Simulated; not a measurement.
**Lu2Ni3B6: geometry relaxation (part 1 of 3)**

Lu2Ni3B6 (Cmmm, 11 atoms in the cell), computed with DFT r2SCAN, scalar-relativistic, plane waves, PAW, spin-polarised.

The structure derives from an entry of the Crystallography Open Database. It belongs to a series of runs on one base structure; here: volume 9.993 Å³/atom. Figures and captions count atoms from 1; the log counts them from 0 in places.

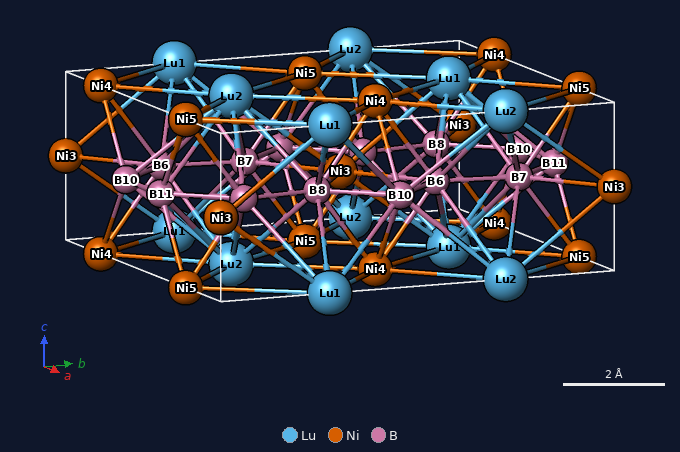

*The input geometry (ball-and-stick view of the cell 2 times as large as that of the calculation, set on its symmetry axes, seen slightly off an axis; atoms are numbered from 1 in the order of the input).*

The input
```yaml
crystal:
  lattice:
    - [3.7907341747, -4.2728621831, 0.0]
    - [3.7907341747, 4.2728621831, 0.0]
    - [0.0, 0.0, 3.3933515561]
  atoms:
    - { symbol: Lu, position: [0.7236924823, 0.2763075177, 0.0] }
    - { symbol: Lu, position: [0.2763075177, 0.7236924823, 0.0] }
    - { symbol: Ni, position: [0.0, 0.0, 0.5], spin: 0.2 }
    - { symbol: Ni, position: [0.2263029172, 0.2263029172, 0.0], spin: 0.07 }
    - { symbol: Ni, position: [0.7736970828, 0.7736970828, 0.0], spin: 0.07 }
    - { symbol: B, position: [0.0831649299, 0.3839572088, 0.5] }
    - { symbol: B, position: [0.9168350701, 0.6160427912, 0.5] }
    - { symbol: B, position: [0.3839572088, 0.0831649299, 0.5] }
    - { symbol: B, position: [0.6160427912, 0.9168350701, 0.5] }
    - { symbol: B, position: [0.3872214563, 0.3872214563, 0.5] }
    - { symbol: B, position: [0.6127785437, 0.6127785437, 0.5] }
basis:
  ecutwfc: 500
  ecutrho_ratio: 4
kpoints:
  mp_grid: { grid: [4, 4, 8] }
hamiltonian:
  xc: r2scan
scf:
  occupations: { method: gaussian, width: 0.05 }
output:
  forces: true
  stress: true
  eigenvalues: true
  populations: true
magnetization:
  spin_polarized: true
relax:
  f_tol: 0.01
  max_steps: 40
  cell: { stress_tol: 0.1, fix: [volume] }
```

Hardware: 4 threads of Arm Neoverse V2, 24 GiB of memory available, shared host.

Launched with:
```bash
dft run input.yaml --threads 4 --pin off --max-ram 8192MiB --backend cpu --events-out ev --progress --plain --runs-dir out
```

The program's output
```
Lu: projections on atomic orbitals take those of the free atom [Kr 4d10] 4f14 5s2 5p6 5d1 6s2, of charge +0.00 (hamiltonian.pseudopotentials.projection_atoms); the dataset's partial waves leave at most 5.1e-5 of an orbital's norm unspanned inside its sphere
Engine: dft, aarch64-unknown-linux-gnu
Pseudopotentials: kind: paw
Pseudopotential: Lu, paw, valence charge 25, recommended cutoff 500 eV (meta_gga), Lu.paw
Pseudopotential: Ni, paw, valence charge 18, recommended cutoff 500 eV (meta_gga), Ni.paw
Pseudopotential: B, paw, valence charge 3, recommended cutoff 500 eV (meta_gga), B.paw
Functional definition: r2SCAN
  parameter k0 = 0.174
  parameter k1 = 0.065
  parameter a1 = 4.9479
  exchange = r2scan_x(k0 = k0, k1 = k1, a1 = a1)
  correlation = r2scan_c
Crystal: 11 atoms, lattice volume = 109.926 Å³
Basis set: ecut = 500 eV, 2779 PW (Γ), exchange–correlation on 180×180×100 points (64 copies of the dense FFT grid, shifted against one another)
Bands: 74, of which v1, the nominal top of the filled ones, is band 61 counted from 1 (60 counted from 0)
Symmetry: 8 space group operations
Space group: Cmmm (ITA 65), of the structure as read, at distance tolerance 4.8e-5 Å
Magnetic group: BNS 65.481 (UNI 579), of the structure as read, at distance tolerance 4.8e-5 Å
k-points: 35 of 128
Non-local potential: Lu, projectors of the file, l = 0: 3, l = 1: 2, l = 2: 2, l = 3: 3
Non-local potential: Ni, projectors of the file, l = 0: 3, l = 1: 2, l = 2: 3, l = 3: 1
Non-local potential: B, projectors of the file, l = 0: 2, l = 1: 2, l = 2: 1
PAW form: soft (Blöchl's): semilocal exchange-correlation on the pseudo side does not see the compensation charge
PAW frozen core: Lu, regenerated for the run's functional (the file was generated under x = pbe(κ = 0.804, μ = 0.2195149727645171), c = pbe(β = 0.06672455060314922))
PAW frozen core: Ni, regenerated for the run's functional (the file was generated under x = pbe(κ = 0.804, μ = 0.2195149727645171), c = pbe(β = 0.06672455060314922))
PAW frozen core: B, regenerated for the run's functional (the file was generated under x = pbe(κ = 0.804, μ = 0.2195149727645171), c = pbe(β = 0.06672455060314922))
PAW one-centre angular grid: Lu, 974 points (default); XC on 160 Gauss nodes
PAW one-centre angular grid: Ni, 590 points (default); XC on 160 Gauss nodes
PAW one-centre angular grid: B, 302 points (default); XC on 160 Gauss nodes
Initial density: superposition of atomic densities (chi_scale 0.1, normalization cell, long waves kept (reshape's long-wave potential 0.01 eV rms))
Starting moments: Σ|m| = 0.34 μB on 3 of 11 sites
Initial wavefunctions: pseudopotential atomic-orbital guess
Functional: x = r2scan, c = r2scan; τ floored in thin density (d = 2e-4 eV/Å³)
SCF iter   1: F=—  HF=-47981.313100 eV  |F-HF|=—  |Δ(HF+E_count)|=         —  Δρ=1.37e-1 (↑1.37e-1 ↓1.35e-1)  dr2=7.48e1  dr2_τ=4.17e-1  dr2_m=2.99e-3  M=0.204 μB ∫|m|=0.339 μB  β_m=0.75  ethr=3.10e-3  ⟨swp⟩=5.4  Hψ=22553  notcnv=0  defer=15
Mixer restart at iter 1: flushing history
preconditioner: auto → Kerker (q_TF=auto, 2.776 Å⁻¹)  [metal: Δε(μ)=0.005 eV  Ē_g=11.635 eV  σ=0.050 eV  W_gap=0.05  n_scr=38 (ndim 8)  ℏωp=34.3 eV  f_vac=0.000  D(μ)=2.60/eV (n_scr^D=10)]
spin=Collinear: Kerker preconditioning applied to the charge; magnetization (m = ρ↑ − ρ↓) channel mixes plain (no charge-response kernel on spin).
SCF iter   2: F=—  HF=-47965.747970 eV  |F-HF|=—  |Δ(HF+E_count)|=    1.56e1  Δρ=3.13e-2 (↑3.09e-2 ↓3.13e-2)  dr2=5.64e0  dr2_τ=6.21e-2  dr2_m=3.28e-3  M=0.242 μB ∫|m|=0.347 μB  β_m=1.00  ethr=3.10e-3  ⟨swp⟩=5.0  Hψ=15837  notcnv=0  defer=530  κ⁻¹=1.0e0(r=1)
SCF iter   3: F=—  HF=-47966.357556 eV  |F-HF|=—  |Δ(HF+E_count)|=   6.10e-1  Δρ=2.14e-2 (↑2.13e-2 ↓2.14e-2)  dr2=2.89e0  dr2_τ=9.40e-3  dr2_m=6.22e-4  M=0.244 μB ∫|m|=0.363 μB  β_m=1.00  ethr=3.10e-3  ⟨swp⟩=3.1  Hψ=10520  notcnv=0  defer=523  κ⁻¹=8.8e-3(r=2)
SCF iter   4: F=—  HF=-47968.961606 eV  |F-HF|=—  |Δ(HF+E_count)|=    2.60e0  Δρ=1.86e-2 (↑1.86e-2 ↓1.80e-2)  dr2=1.34e0  dr2_τ=1.39e-3  dr2_m=7.48e-4  M=0.294 μB ∫|m|=0.408 μB  β_m=1.00  ethr=2.37e-3  ⟨swp⟩=3.8  Hψ=10490  notcnv=0  defer=495  κ⁻¹=1.1e-3(r=3)
SCF iter   5: F=—  HF=-47969.593020 eV  |F-HF|=—  |Δ(HF+E_count)|=   6.31e-1  Δρ=1.38e-2 (↑1.26e-2 ↓1.38e-2)  dr2=9.16e-1  dr2_τ=8.54e-4  dr2_m=6.16e-4  M=0.291 μB ∫|m|=0.396 μB  β_m=1.00  ethr=1.10e-3  ⟨swp⟩=3.1  Hψ=8354  notcnv=0  defer=495  κ⁻¹=1.9e-4(r=4)
SCF iter   6: F=—  HF=-47969.567689 eV  |F-HF|=—  |Δ(HF+E_count)|=   2.53e-2  Δρ=5.38e-3 (↑5.38e-3 ↓4.77e-3)  dr2=2.27e-1  dr2_τ=3.17e-4  dr2_m=3.11e-4  M=0.286 μB ∫|m|=0.387 μB  β_m=0.74  ethr=7.51e-4  ⟨swp⟩=2.5  Hψ=9086  notcnv=0  defer=532  κ⁻¹=9.7e-5(r=5)
SCF iter   7: F=—  HF=-47969.489543 eV  |F-HF|=—  |Δ(HF+E_count)|=         —  Δρ=7.92e-3 (↑7.56e-3 ↓7.92e-3)  dr2=1.36e-1  dr2_τ=5.03e-4  dr2_m=1.76e-4  M=0.263 μB ∫|m|=0.367 μB  β_m=1.00  ethr=1.86e-4  ⟨swp⟩=4.0  Hψ=10167  notcnv=0  defer=532
Mixer restart at iter 7: flushing history
SCF iter   8: F=—  HF=-47969.527533 eV  |F-HF|=—  |Δ(HF+E_count)|=   3.80e-2  Δρ=5.07e-3 (↑4.95e-3 ↓5.07e-3)  dr2=6.31e-2  dr2_τ=3.07e-4  dr2_m=9.46e-6  M=0.262 μB ∫|m|=0.366 μB  β_m=1.00  ethr=1.12e-4  ⟨swp⟩=3.2  Hψ=10143  notcnv=0  defer=532  κ⁻¹=1.0e0(r=1)
SCF iter   9: F=—  HF=-47969.557287 eV  |F-HF|=—  |Δ(HF+E_count)|=   2.98e-2  Δρ=2.43e-3 (↑2.12e-3 ↓2.43e-3)  dr2=1.82e-2  dr2_τ=5.49e-5  dr2_m=3.43e-5  M=0.269 μB ∫|m|=0.371 μB  β_m=1.00  ethr=5.17e-5  ⟨swp⟩=2.7  Hψ=9121  notcnv=0  defer=532  κ⁻¹=9.7e-2(r=2)
SCF iter  10: F=—  HF=-47969.552578 eV  |F-HF|=—  |Δ(HF+E_count)|=   4.71e-3  Δρ=1.07e-3 (↑9.33e-4 ↓1.07e-3)  dr2=4.15e-3  dr2_τ=2.22e-5  dr2_m=2.04e-5  M=0.274 μB ∫|m|=0.376 μB  β_m=1.00  ethr=1.49e-5  ⟨swp⟩=2.0  Hψ=8600  notcnv=0  defer=532  κ⁻¹=8.7e-3(r=3)
SCF iter  11: F=—  HF=-47969.554507 eV  |F-HF|=—  |Δ(HF+E_count)|=   1.93e-3  Δρ=5.22e-4 (↑4.92e-4 ↓5.22e-4)  dr2=9.95e-4  dr2_τ=4.45e-6  dr2_m=1.45e-6  M=0.277 μB ∫|m|=0.381 μB  β_m=1.00  ethr=3.40e-6  ⟨swp⟩=2.1  Hψ=9725  notcnv=0  defer=532  κ⁻¹=1.1e-3(r=4)
SCF iter  12: F=—  HF=-47969.554882 eV  |F-HF|=—  |Δ(HF+E_count)|=   3.75e-4  Δρ=5.62e-4 (↑5.48e-4 ↓5.62e-4)  dr2=9.74e-4  dr2_τ=1.31e-6  dr2_m=5.04e-7  M=0.279 μB ∫|m|=0.385 μB  β_m=1.00  ethr=8.16e-7  ⟨swp⟩=2.2  Hψ=9476  notcnv=0  defer=532  κ⁻¹=7.8e-4(r=5)
SCF iter  13: F=—  HF=-47969.554891 eV  |F-HF|=—  |Δ(HF+E_count)|=   8.85e-6  Δρ=4.42e-4 (↑4.42e-4 ↓4.34e-4)  dr2=6.32e-4  dr2_τ=7.28e-7  dr2_m=2.79e-7  M=0.279 μB ∫|m|=0.385 μB  β_m=1.00  ethr=7.98e-7  ⟨swp⟩=1.1  Hψ=5202  notcnv=0  defer=532  κ⁻¹=6.6e-5(r=6)
SCF iter  14: F=—  HF=-47969.554865 eV  |F-HF|=—  |Δ(HF+E_count)|=   2.57e-5  Δρ=2.09e-4 (↑2.09e-4 ↓1.79e-4)  dr2=1.11e-4  dr2_τ=2.29e-7  dr2_m=4.28e-7  M=0.279 μB ∫|m|=0.386 μB  β_m=1.00  ethr=5.18e-7  ⟨swp⟩=2.0  Hψ=6766  notcnv=0  defer=532  κ⁻¹=2.1e-5(r=7)
SCF iter  15: F=—  HF=-47969.554879 eV  |F-HF|=—  |Δ(HF+E_count)|=   1.37e-5  Δρ=4.72e-5 (↑3.33e-5 ↓4.72e-5)  dr2=2.56e-6  dr2_τ=4.18e-8  dr2_m=5.80e-7  M=0.281 μB ∫|m|=0.387 μB  β_m=1.00  ethr=9.11e-8  ⟨swp⟩=2.0  Hψ=8675  notcnv=0  defer=532  κ⁻¹=1.5e-5(r=8)
SCF iter  16: F=—  HF=-47969.554879 eV  |F-HF|=—  |Δ(HF+E_count)|=   9.03e-8  Δρ=3.50e-5 (↑3.50e-5 ↓2.71e-5)  dr2=3.45e-6  dr2_τ=9.54e-9  dr2_m=2.82e-8  M=0.282 μB ∫|m|=0.389 μB  β_m=1.00  ethr=2.10e-9  ⟨swp⟩=3.3  Hψ=12516  notcnv=0  defer=532  κ⁻¹=1.7e-5(r=8)
SCF iter  17: F=—  HF=-47969.554880 eV  |F-HF|=—  |Δ(HF+E_count)|=   1.03e-6  Δρ=2.20e-5 (↑1.16e-5 ↓2.20e-5)  dr2=8.02e-7  dr2_τ=1.79e-9  dr2_m=4.86e-8  M=0.283 μB ∫|m|=0.390 μB  β_m=1.00  ethr=2.10e-9  ⟨swp⟩=2.0  Hψ=8250  notcnv=0  defer=532  κ⁻¹=1.1e-5(r=8)
SCF iter  18: F=—  HF=-47969.554881 eV  |F-HF|=—  |Δ(HF+E_count)|=   8.54e-7  Δρ=1.76e-5 (↑4.42e-6 ↓1.76e-5)  dr2=2.46e-7  dr2_τ=1.05e-9  dr2_m=7.41e-8  M=0.283 μB ∫|m|=0.390 μB  β_m=1.00  ethr=6.57e-10  ⟨swp⟩=2.0  Hψ=9343  notcnv=0  defer=532  κ⁻¹=2.6e-6(r=8)
SCF iter  19: F=—  HF=-47969.554881 eV  |F-HF|=—  |Δ(HF+E_count)|=   5.54e-8  Δρ=1.59e-5 (↑4.40e-6 ↓1.59e-5)  dr2=1.84e-7  dr2_τ=9.79e-10  dr2_m=6.78e-8  M=0.283 μB ∫|m|=0.390 μB  β_m=1.00  ethr=2.02e-10  ⟨swp⟩=1.5  Hψ=5232  notcnv=0  defer=532  κ⁻¹=2.1e-8(r=8)
SCF iter  20: F=—  HF=-47969.554882 eV  |F-HF|=—  |Δ(HF+E_count)|=   8.11e-7  Δρ=1.35e-5 (↑1.35e-5 ↓6.90e-6)  dr2=9.06e-8  dr2_τ=8.45e-10  dr2_m=9.36e-8  M=0.284 μB ∫|m|=0.391 μB  β_m=1.00  ethr=1.51e-10  ⟨swp⟩=2.7  Hψ=9603  notcnv=0  defer=532  κ⁻¹=2.2e-7(r=8)
SCF iter  21: F=—  HF=-47969.554882 eV  |F-HF|=—  |Δ(HF+E_count)|=   2.72e-7  Δρ=1.06e-5 (↑1.06e-5 ↓3.16e-6)  dr2=7.68e-8  dr2_τ=3.25e-10  dr2_m=3.42e-8  M=0.284 μB ∫|m|=0.392 μB  β_m=1.00  ethr=7.43e-11  ⟨swp⟩=2.9  Hψ=10328  notcnv=0  defer=532  κ⁻¹=9.8e-8(r=8)
SCF iter  22: F=—  HF=-47969.554882 eV  |F-HF|=—  |Δ(HF+E_count)|=   1.13e-7  Δρ=6.24e-6 (↑6.24e-6 ↓2.02e-6)  dr2=2.45e-8  dr2_τ=1.37e-10  dr2_m=1.20e-8  M=0.285 μB ∫|m|=0.393 μB  β_m=1.00  ethr=6.29e-11  ⟨swp⟩=2.0  Hψ=9326  notcnv=0  defer=532  κ⁻¹=4.8e-7(r=8)
SCF iter  23: F=—  HF=-47969.554882 eV  |F-HF|=—  |Δ(HF+E_count)|=   8.95e-8  Δρ=3.97e-6 (↑3.97e-6 ↓1.66e-6)  dr2=8.50e-9  dr2_τ=8.50e-11  dr2_m=5.99e-9  M=0.285 μB ∫|m|=0.393 μB  β_m=1.00  ethr=2.01e-11  ⟨swp⟩=2.8  Hψ=9626  notcnv=0  defer=532  κ⁻¹=5.3e-6(r=8)
SCF iter  24: F=—  HF=-47969.554882 eV  |F-HF|=—  |Δ(HF+E_count)|=   4.13e-8  Δρ=3.45e-6 (↑3.45e-6 ↓1.58e-6)  dr2=4.53e-9  dr2_τ=3.15e-11  dr2_m=5.24e-9  M=0.285 μB ∫|m|=0.394 μB  β_m=1.00  ethr=6.97e-12  ⟨swp⟩=2.3  Hψ=9544  notcnv=0  defer=532  κ⁻¹=1.5e-5(r=8)
SCF iter  25: F=—  HF=-47969.554882 eV  |F-HF|=—  |Δ(HF+E_count)|=   5.49e-8  Δρ=3.28e-6 (↑3.28e-6 ↓1.23e-6)  dr2=5.75e-9  dr2_τ=3.16e-11  dr2_m=3.36e-9  M=0.285 μB ∫|m|=0.394 μB  β_m=1.00  ethr=3.71e-12  ⟨swp⟩=2.9  Hψ=12016  notcnv=0  defer=532  κ⁻¹=7.0e-5(r=8)
SCF iter  26: F=—  HF=-47969.554882 eV  |F-HF|=—  |Δ(HF+E_count)|=   2.74e-9  Δρ=2.88e-6 (↑2.88e-6 ↓1.30e-6)  dr2=3.93e-9  dr2_τ=2.46e-11  dr2_m=2.86e-9  M=0.286 μB ∫|m|=0.394 μB  β_m=1.00  ethr=3.71e-12  ⟨swp⟩=1.6  Hψ=5742  notcnv=0  defer=532  κ⁻¹=2.3e-5(r=8)
SCF iter  27: F=—  HF=-47969.554882 eV  |F-HF|=—  |Δ(HF+E_count)|=   2.10e-8  Δρ=2.94e-6 (↑1.51e-6 ↓2.94e-6)  dr2=7.82e-9  dr2_τ=3.87e-11  dr2_m=2.07e-9  M=0.286 μB ∫|m|=0.394 μB  β_m=1.00  ethr=3.22e-12  ⟨swp⟩=12.1  Hψ=31137  notcnv=0  κ⁻¹=2.8e-5(r=8)
SCF iter  28: F=—  HF=-47969.554882 eV  |F-HF|=—  |Δ(HF+E_count)|=   3.32e-9  Δρ=2.94e-6 (↑1.62e-6 ↓2.94e-6)  dr2=7.54e-9  dr2_τ=4.18e-11  dr2_m=2.14e-9  M=0.286 μB ∫|m|=0.394 μB  β_m=1.00  ethr=3.22e-12  ⟨swp⟩=3.0  Hψ=13352  notcnv=0  κ⁻¹=2.6e-4(r=8)
SCF iter  29: F=—  HF=-47969.554882 eV  |F-HF|=—  |Δ(HF+E_count)|=   1.38e-8  Δρ=3.69e-6 (↑1.65e-6 ↓3.69e-6)  dr2=1.52e-8  dr2_τ=6.01e-11  dr2_m=2.90e-9  M=0.285 μB ∫|m|=0.394 μB  β_m=1.00  ethr=3.22e-12  ⟨swp⟩=4.1  Hψ=18202  notcnv=0  κ⁻¹=2.5e-4(r=8)
SCF iter  30: F=—  HF=-47969.554882 eV  |F-HF|=—  |Δ(HF+E_count)|=   2.05e-8  Δρ=2.47e-6 (↑2.47e-6 ↓1.60e-6)  dr2=2.56e-9  dr2_τ=1.40e-11  dr2_m=3.09e-9  M=0.286 μB ∫|m|=0.394 μB  β_m=1.00  ethr=3.22e-12  ⟨swp⟩=4.0  Hψ=16186  notcnv=0  κ⁻¹=4.4e-4(r=8)
SCF iter  31: F=—  HF=-47969.554882 eV  |F-HF|=—  |Δ(HF+E_count)|=   2.92e-8  Δρ=2.36e-6 (↑1.03e-6 ↓2.36e-6)  dr2=2.69e-9  dr2_τ=8.66e-12  dr2_m=2.50e-9  M=0.286 μB ∫|m|=0.394 μB  β_m=1.00  ethr=2.10e-12  ⟨swp⟩=2.4  Hψ=9542  notcnv=0  κ⁻¹=1.9e-4(r=8)
SCF iter  32: F=-47969.554882 eV  HF=-47969.554882 eV  |F-HF|=6.11e-10  |Δ(HF+E_count)|=   1.88e-8  Δρ=1.43e-6 (↑1.43e-6 ↓1.14e-6)  dr2=5.68e-9  dr2_τ=7.58e-12  dr2_m=9.83e-11  M=0.286 μB ∫|m|=0.395 μB  ethr=2.10e-12  ⟨swp⟩=3.0  Hψ=24406  notcnv=0
SCF 1 converged in 32 iterations: F = -47969.554882 eV  dr2 = 5.68e-9
  greatest PAW one-centre occupation: 1.001 electrons in one spin orbital (limit 2), on the Ni atom at site 2 (counted from 0), in its partial waves of l = 1
relax step   1: F+E_penalty+E_count = -47969.55488219 eV  Δ(F+E_penalty+E_count) = +0.000e0 eV  max|allowed force component| = 8.071e-2 eV/Å  Δτ_max = 0.0000 Å  P = +1.215 GPa  Ω = 109.926 Å³  fix = [volume]  reactions: volume +1.215 GPa  (32 SCF iters, dr2 threshold 1.00e-7 eV, accepted)
Basis set: ecut = 500 eV, 2787 PW (Γ), exchange–correlation on 180×180×100 points (64 copies of the dense FFT grid, shifted against one another)
Initial density: handed on by an earlier stage of this run
Starting moments: Σ|m| = 0.34 μB on 3 of 11 sites; this step starts from the density that it was given
Initial wavefunctions: those handed on with the density
iter 1 solved again at ethr=5.13e-7 eV; its pass at ethr=3.10e-3 eV (dr2=6.26e-4 eV) is discarded
```

The r2SCAN fixed-volume relaxation behind this (11 atoms in its input) took 3.2 min of wall time on 4 threads of Arm Neoverse V2. The machine was shared, and the program was a development build.
